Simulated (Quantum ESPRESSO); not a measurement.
# Infrared spectrum of KI from first principles

KI, cubic, space group Fm3̄m (No. 225), with a = 7.005 Å. The modes were computed with PBEsol in Quantum ESPRESSO (a plane-wave cutoff of 1007 eV and 6 × 6 × 6 k-points), at the computed lattice constants. Each line is drawn with a width of 4 cm⁻¹, chosen for the plot; the lines are those of transverse modes, and the longitudinal ones of polar modes lie higher.

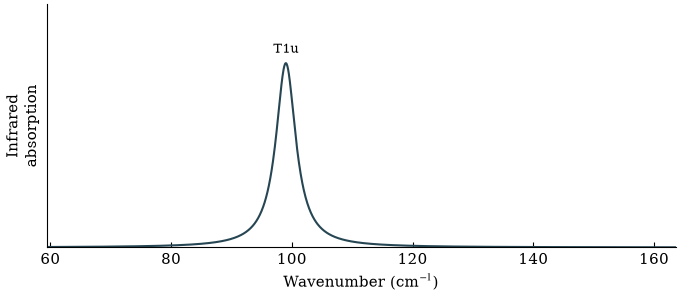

With two atoms in the primitive cell there are 3 optical modes. The two transverse ones lie at 99.0 cm⁻¹; the longitudinal one is lifted by its electric field.

Wall times in the study that this comes from, which may hold more runs than are used here (PBEsol, KI, 2 atoms, k-mesh 6×6×6, cutoff 74 Ry), on shared hosts:

| program | run | hardware | wall time |
| --- | --- | --- | --- |
| Quantum ESPRESSO's pw.x | SCF | 4 MPI ranks of Intel Xeon at 2.70GHz | 11 s |
| Quantum ESPRESSO's ph.x | phonons by linear response | 4 MPI ranks of Intel Xeon at 2.70GHz | 3.1 min |
| Quantum ESPRESSO's dynmat.x | zone-centre modes, IR and Raman | 1 thread of Intel Xeon at 2.70GHz | 0.71 s |

Each time is that of one step. Some steps read the files of earlier runs, which need not all be listed here.

[This study's Quantum ESPRESSO runs used version 7.5.]
